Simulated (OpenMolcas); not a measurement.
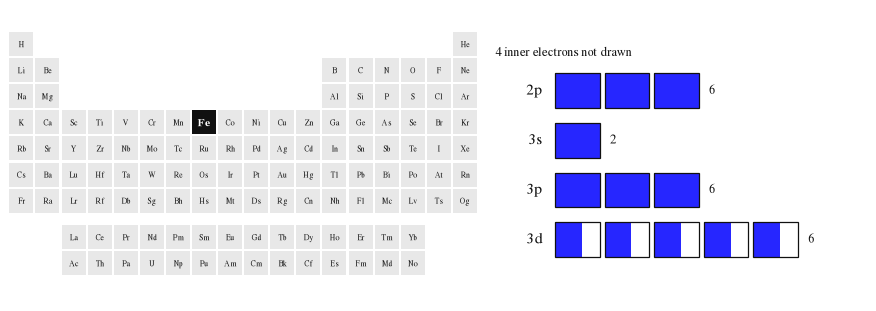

Left, the place of iron in the periodic table; right, the outer shells of the leading configuration of the lowest level: a box for each of the 2l + 1 orbitals, shaded by the share of the shell that is filled, with the electron count at the right.

Multiconfigurational calculation: Fe²⁺ (part 1 of 2)

Fe²⁺, among 6 point charges of −2 e at 1.7 Å, trigonal antiprism (D3d), axial distortion 0.93, whose field is part of the energies. Computed at this level: state-averaged CASSCF, active space 6 electrons in the shell 3d, basis ANO-RCC-VDZP, DKH2 scalar Hamiltonian, spin-orbit coupling by RASSI with atomic mean-field integrals (OpenMolcas).

## Results in brief

| quantity | value |
| --- | --- |
| outcome | converged |
| energy of the lowest spin-free term | −1278.06434 hartree |
| energy of the lowest spin-orbit level | −1278.06579 hartree |
| largest spread among components of a term | 0.0 cm⁻¹ |
| hardware | 1 CPU thread, shared host |
| wall time | 27 s |

## Notes

Without dynamic correlation the splittings between terms come out too large, often by 20 to 50 %. Limits: point charges lack covalency, field too small at true ligand charges; small active space favours high spin, ground spin may be wrong.

## The input
```
&GATEWAY
Coord
1

Fe 0.0 0.0 0.0
Basis=ANO-RCC-VDZP
Group=XYZ
NoMove
AngMom=0.0 0.0 0.0
AMFI
XField
3 Angstrom 0
0.000000 1.319356 1.072054 -2.000000
1.142596 -0.659678 1.072054 -2.000000
1.142596 0.659678 -1.072054 -2.000000
&SEWARD
&RASSCF
FileOrb=start.orb
Symmetry=1
Spin=5
nActEl=6 0 0
Inactive=3 6
Ras2=5 0
CIRoot=5 5 1
SDav=5
CIMx=300
Iter=120 100
PrWF=0.3
OrbListing=Nothing
MaxOrb=0
SupSym
1
10 4 5 6 7 8 11 12 13 14 15
0
>>> COPY $Project.JobIph JOB001
&RASSCF
FileOrb=start.orb
Symmetry=1
Spin=3
nActEl=6 0 0
Inactive=3 6
Ras2=5 0
CIRoot=45 45 1
SDav=45
CIMx=300
Iter=120 100
PrWF=0.3
OrbListing=Nothing
MaxOrb=0
SupSym
1
10 4 5 6 7 8 11 12 13 14 15
0
>>> COPY $Project.JobIph JOB002
&RASSCF
FileOrb=start.orb
Symmetry=1
Spin=1
nActEl=6 0 0
Inactive=3 6
Ras2=5 0
CIRoot=50 50 1
SDav=50
CIMx=300
Iter=120 100
PrWF=0.3
OrbListing=Nothing
MaxOrb=0
SupSym
1
10 4 5 6 7 8 11 12 13 14 15
0
>>> COPY $Project.JobIph JOB003
&RASSI
NrOfJobIphs=3 5 45 50
1 2 3 4 5
1 2 3 4 5 6 7 8 9 10 11 12 13 14 15 16 17 18 19 20 21 22 23 24 25 26 27
28 29 30 31 32 33 34 35 36 37 38 39 40 41 42 43 44 45
1 2 3 4 5 6 7 8 9 10 11 12 13 14 15 16 17 18 19 20 21 22 23 24 25 26 27
28 29 30 31 32 33 34 35 36 37 38 39 40 41 42 43 44 45 46 47 48 49 50
IphNames
JOB001
JOB002
JOB003
EJob
SpinOrbit
DIPRint=1.0
SOCoupling=1000.0
Subsets=2
Property=9
'ANGMOM' 1 'ANGMOM' 2 'ANGMOM' 3 'MLTPL  1' 1 'MLTPL  1' 2 'MLTPL  1' 3
'AMFI' 1 'AMFI' 2 'AMFI' 3
SOProperty=3
'ANGMOM' 1 'ANGMOM' 2 'ANGMOM' 3
```

The file start.orb holds starting orbitals from an earlier step. A driver script formed the levels outside the program, from RASSI's spin-orbit matrix and the active-space energies, averaged over the components of each term or state.

Command:
```bash
OMP_NUM_THREADS=1 MOLCAS_MEM=1689 MOLCAS_PROJECT=a pymolcas a.inp > a.log  # once for each step of the input, in one work folder
```

## The program's output (extracts)
```
--- SEWARD ---
Basis set label: FE.ANO-RCC...5S4P2D1F.

      Electronic valence basis set:
      ------------------
      Associated Effective Charge  26.000000 au
      Associated Actual Charge     26.000000 au
      Nuclear Model: Point charge

      Shell  nPrim  nBasis  Cartesian Spherical Contaminant
         s      21       5        X
         p      15       4        X
         d      10       2                 X
         f       6       1                 X
                  Relativistic Douglas-Kroll-Hess integrals:
                    - DKH order of Hamiltonian: 2
                    - DKH order of Properties : 0
                  Atomic mean-field integrals
--- RASSCF ---
Wave function specifications:
      -----------------------------

      Number of closed shell electrons          18
      Number of electrons in active shells       6
      Max number of holes in RAS1 space          0
      Max nr of electrons in RAS3 space          0
      Number of inactive orbitals                9
      Number of active orbitals                  5
      Number of secondary orbitals              20
      Spin quantum number                      2.0
      State symmetry                             1
Orbital specifications:
      -----------------------

      Symmetry species                           1   2
                                                ag  au
      Frozen orbitals                            0   0
      Inactive orbitals                          3   6
      Active orbitals                            5   0
      RAS1 orbitals                              0   0
      RAS2 orbitals                              5   0
      RAS3 orbitals                              0   0
      Secondary orbitals                         7  13
      Deleted orbitals                           0   0
      Number of basis functions                 15  19
      Number of CSFs                             5
      Number of root(s) required                 5
      Iter CI   SX   CI       RASSCF       Energy    max ROT     max BLB   max BLB  Level Ln srch  Step   QN
          iter iter root      energy       change     param      element    value   shift minimum  type update
 Nr of preliminary CI iterations:   1
      Total energies have been shifted. Add                -1000.00 au
        1   1    7    0  -277.98918645    0.00E+00   9.64E-02    7  14 1  1.57E-01*  0.00   0.00    SX    NO
        2   1    7    0  -278.00985658   -2.07E-02*  7.76E-02    5  11 2  1.48E-01*  0.00   0.00    SX    NO
        3   1    7    0  -278.00887459    9.82E-04*  7.02E-02    6  12 2 -1.47E-01*  0.00   0.00    SX    NO
        4   1    7    0  -278.01144138   -2.57E-03*  7.15E-02    5  11 2  1.43E-01*  0.00   0.00    SX    NO
        5   1    7    0  -278.00934299    2.10E-03* -2.30E-02    5  11 2 -1.45E-01*  0.00   0.49    LS   YES
        6   1    6    0  -278.02737187   -1.80E-02*  2.46E-02    6  12 2 -5.11E-02*  0.00   1.58    SX   YES
        7   1    6    0  -278.02837279   -1.00E-03* -2.04E-02    5  11 2  4.43E-02*  0.00   0.55    SX   YES
        8   1    6    0  -278.02878990   -4.17E-04* -1.79E-02    5  11 2 -3.75E-02*  0.00   0.53    SX   YES
        9   1    6    0  -278.02912930   -3.39E-04*  1.59E-02    5  11 2  3.34E-02*  0.00   0.53    SX   YES
       10   1    6    0  -278.02930114   -1.72E-04*  1.45E-02    5  11 2 -3.01E-02*  0.00   0.52    SX   YES
        ...
       54   1    6    0  -278.03006971    8.87E-08* -3.99E-03    5  11 2 -1.12E-02*  0.00   0.50    SX   YES
       55   1    6    0  -278.03017306   -1.03E-04* -1.15E-03    5  11 2  4.58E-03*  0.00   0.71    QN   YES
       56   1    3    0  -278.03019330   -2.02E-05* -2.52E-06    5  11 2  8.47E-06   0.00   1.00    QN   YES
       57   1    3    0  -278.03019330   -8.39E-11  -4.10E-07    5  11 2  1.91E-06   0.00   1.17    QN   YES
      Convergence after 57 iterations
       58   1    3    0  -278.03019330   -1.14E-12  -4.10E-07    5  12 1 -3.47E-08   0.00   1.17    QN   YES
      Natural orbitals and occupation numbers for root  1
      sym 1:   1.000000   1.000000   1.000000   1.000000   2.000000
      Natural orbitals and occupation numbers for root  2
      sym 1:   2.000000   1.000000   1.000000   1.000000   1.000000
      Natural orbitals and occupation numbers for root  3
      sym 1:   1.000000   1.000000   2.000000   1.000000   1.000000
::    RASSCF root number  1 Total energy:  -1278.06434500
::    RASSCF root number  2 Total energy:  -1278.06434498
::    RASSCF root number  3 Total energy:  -1278.03844151
::    RASSCF root number  4 Total energy:  -1277.99191752
::    RASSCF root number  5 Total energy:  -1277.99191750
--- RASSCF ---
Wave function specifications:
      -----------------------------

      Number of closed shell electrons          18
      Number of electrons in active shells       6
      Max number of holes in RAS1 space          0
      Max nr of electrons in RAS3 space          0
      Number of inactive orbitals                9
      Number of active orbitals                  5
      Number of secondary orbitals              20
      Spin quantum number                      1.0
      State symmetry                             1
Orbital specifications:
      -----------------------

      Symmetry species                           1   2
                                                ag  au
      Frozen orbitals                            0   0
      Inactive orbitals                          3   6
      Active orbitals                            5   0
      RAS1 orbitals                              0   0
      RAS2 orbitals                              5   0
      RAS3 orbitals                              0   0
      Secondary orbitals                         7  13
      Deleted orbitals                           0   0
      Number of basis functions                 15  19
      Number of CSFs                            45
      Number of root(s) required                45
      Iter CI   SX   CI       RASSCF       Energy    max ROT     max BLB   max BLB  Level Ln srch  Step   QN
          iter iter root      energy       change     param      element    value   shift minimum  type update
 Nr of preliminary CI iterations:   1
      Total energies have been shifted. Add                -1000.00 au
        1   1    6    0  -277.87788901    0.00E+00   1.39E-02    7  14 1 -2.03E-02*  0.00   0.00    SX    NO
        2   1    6    0  -277.87815430   -2.65E-04*  1.06E-02    4  11 2 -2.78E-02*  0.00   0.00    SX    NO
        3   1    6    0  -277.87810883    4.55E-05* -1.16E-02    4  11 2  2.49E-02*  0.00   0.00    SX    NO
        4   1    6    0  -277.87802344    8.54E-05* -1.22E-02    4  11 2 -2.71E-02*  0.00   0.00    SX    NO
        5   1    6    0  -277.87795872    6.47E-05* -8.63E-03    4  11 2  2.84E-02*  0.00   0.49    SX   YES
        6   1    6    0  -277.87862842   -6.70E-04* -2.34E-03    4  11 2 -1.07E-02*  0.00   0.72    QN   YES
        7   1    5    0  -277.87874370   -1.15E-04* -6.22E-05    6  12 2 -1.95E-04*  0.00   1.02    QN   YES
        8   1    3    0  -277.87874376   -6.33E-08*  8.72E-07    5  10 2  9.49E-06   0.00   1.00    QN   YES
        9   1    3    0  -277.87874376   -4.96E-11   2.38E-07    4  11 2  1.54E-06   0.00   1.20    QN   YES
      Convergence after  9 iterations
       10   1    3    0  -277.87874376   -1.59E-12   2.38E-07    6  12 2 -2.63E-08   0.00   1.20    QN   YES
      Natural orbitals and occupation numbers for root  1
      sym 1:   1.766487   0.832530   1.209376   0.255655   1.935952
      Natural orbitals and occupation numbers for root  2
      sym 1:   1.763034   0.831212   1.208381   0.257309   1.940063
      Natural orbitals and occupation numbers for root  3
      sym 1:   1.922895   0.552800   1.485753   0.552800   1.485753
::    RASSCF root number  1 Total energy:  -1277.99041062
::    RASSCF root number  2 Total energy:  -1277.99041061
::    RASSCF root number  3 Total energy:  -1277.98275156
::    RASSCF root number  4 Total energy:  -1277.97125662
::    RASSCF root number  5 Total energy:  -1277.96756200
::    RASSCF root number  6 Total energy:  -1277.96756199
::    RASSCF root number  7 Total energy:  -1277.95957756
::    RASSCF root number  8 Total energy:  -1277.94876095
::    RASSCF root number  9 Total energy:  -1277.94876094
::    RASSCF root number 10 Total energy:  -1277.94612158
::    RASSCF root number 11 Total energy:  -1277.94612157
::    RASSCF root number 12 Total energy:  -1277.93697840
::    RASSCF root number 13 Total energy:  -1277.93271426
::    RASSCF root number 14 Total energy:  -1277.93271425
::    RASSCF root number 15 Total energy:  -1277.92964558
::    RASSCF root number 16 Total energy:  -1277.92349544
::    RASSCF root number 17 Total energy:  -1277.92349543
::    RASSCF root number 18 Total energy:  -1277.90945201
::    RASSCF root number 19 Total energy:  -1277.90945200
::    RASSCF root number 20 Total energy:  -1277.90871362
::    RASSCF root number 21 Total energy:  -1277.90466606
::    RASSCF root number 22 Total energy:  -1277.89932434
::    RASSCF root number 23 Total energy:  -1277.89932432
::    RASSCF root number 24 Total energy:  -1277.88984331
::    RASSCF root number 25 Total energy:  -1277.88984330
::    RASSCF root number 26 Total energy:  -1277.88354496
::    RASSCF root number 27 Total energy:  -1277.88145132
::    RASSCF root number 28 Total energy:  -1277.87420847
::    RASSCF root number 29 Total energy:  -1277.86380900
::    RASSCF root number 30 Total energy:  -1277.86380899
--- RASSCF ---
Wave function specifications:
      -----------------------------

      Number of closed shell electrons          18
      Number of electrons in active shells       6
      Max number of holes in RAS1 space          0
      Max nr of electrons in RAS3 space          0
      Number of inactive orbitals                9
      Number of active orbitals                  5
      Number of secondary orbitals              20
      Spin quantum number                      0.0
      State symmetry                             1
Orbital specifications:
      -----------------------

      Symmetry species                           1   2
                                                ag  au
      Frozen orbitals                            0   0
      Inactive orbitals                          3   6
      Active orbitals                            5   0
      RAS1 orbitals                              0   0
      RAS2 orbitals                              5   0
      RAS3 orbitals                              0   0
      Secondary orbitals                         7  13
      Deleted orbitals                           0   0
      Number of basis functions                 15  19
      Number of CSFs                            50
      Number of root(s) required                50
      Iter CI   SX   CI       RASSCF       Energy    max ROT     max BLB   max BLB  Level Ln srch  Step   QN
          iter iter root      energy       change     param      element    value   shift minimum  type update
 Nr of preliminary CI iterations:   1
      Total energies have been shifted. Add                -1000.00 au
        1   1    6    0  -277.80344421    0.00E+00   6.41E-03    8  15 1 -8.16E-03*  0.00   0.00    SX    NO
        2   1    6    0  -277.80350916   -6.50E-05*  5.91E-03    4  11 2 -1.38E-02*  0.00   0.00    SX    NO
        3   1    6    0  -277.80349427    1.49E-05*  6.42E-03    4  11 2  1.25E-02*  0.00   0.00    SX    NO
        4   1    6    0  -277.80347194    2.23E-05* -6.80E-03    4  11 2 -1.36E-02*  0.00   0.00    SX    NO
        5   1    6    0  -277.80345047    2.15E-05*  4.95E-03    4  11 2  1.44E-02*  0.00   0.49    SX   YES
        6   1    6    0  -277.80361995   -1.69E-04* -1.43E-03    4  11 2 -5.94E-03*  0.00   0.71    QN   YES
        7   1    4    0  -277.80365515   -3.52E-05*  2.05E-05    6  12 2 -6.00E-05   0.00   1.01    QN   YES
        8   1    3    0  -277.80365515   -5.61E-09   3.65E-07    5  10 2  2.39E-06   0.00   1.00    QN   YES
      Convergence after  8 iterations
        9   1    3    0  -277.80365515   -3.41E-12   3.65E-07    4  11 2  4.00E-07   0.00   1.00    QN   YES
      Natural orbitals and occupation numbers for root  1
      sym 1:   1.950546   0.072268   1.952459   0.072268   1.952459
      Natural orbitals and occupation numbers for root  2
      sym 1:   1.199592   0.807119   1.768083   0.262308   1.962898
      Natural orbitals and occupation numbers for root  3
      sym 1:   1.759964   0.807077   1.969060   0.262476   1.201424
::    RASSCF root number  1 Total energy:  -1277.97435881
::    RASSCF root number  2 Total energy:  -1277.94571314
::    RASSCF root number  3 Total energy:  -1277.94571313
::    RASSCF root number  4 Total energy:  -1277.93710849
::    RASSCF root number  5 Total energy:  -1277.91289112
::    RASSCF root number  6 Total energy:  -1277.91289111
::    RASSCF root number  7 Total energy:  -1277.91211378
::    RASSCF root number  8 Total energy:  -1277.89778307
::    RASSCF root number  9 Total energy:  -1277.89778306
::    RASSCF root number 10 Total energy:  -1277.89526040
::    RASSCF root number 11 Total energy:  -1277.88493971
::    RASSCF root number 12 Total energy:  -1277.88493969
::    RASSCF root number 13 Total energy:  -1277.87685263
::    RASSCF root number 14 Total energy:  -1277.87432596
::    RASSCF root number 15 Total energy:  -1277.87432595
::    RASSCF root number 16 Total energy:  -1277.87115723
::    RASSCF root number 17 Total energy:  -1277.86903710
::    RASSCF root number 18 Total energy:  -1277.85628319
::    RASSCF root number 19 Total energy:  -1277.85628319
::    RASSCF root number 20 Total energy:  -1277.85421007
::    RASSCF root number 21 Total energy:  -1277.84675257
::    RASSCF root number 22 Total energy:  -1277.84675256
::    RASSCF root number 23 Total energy:  -1277.84306381
::    RASSCF root number 24 Total energy:  -1277.83713516
::    RASSCF root number 25 Total energy:  -1277.83713515
::    RASSCF root number 26 Total energy:  -1277.82159126
::    RASSCF root number 27 Total energy:  -1277.82027685
::    RASSCF root number 28 Total energy:  -1277.81082260
::    RASSCF root number 29 Total energy:  -1277.81082260
::    RASSCF root number 30 Total energy:  -1277.80502826
```

(Continued in part 2.)
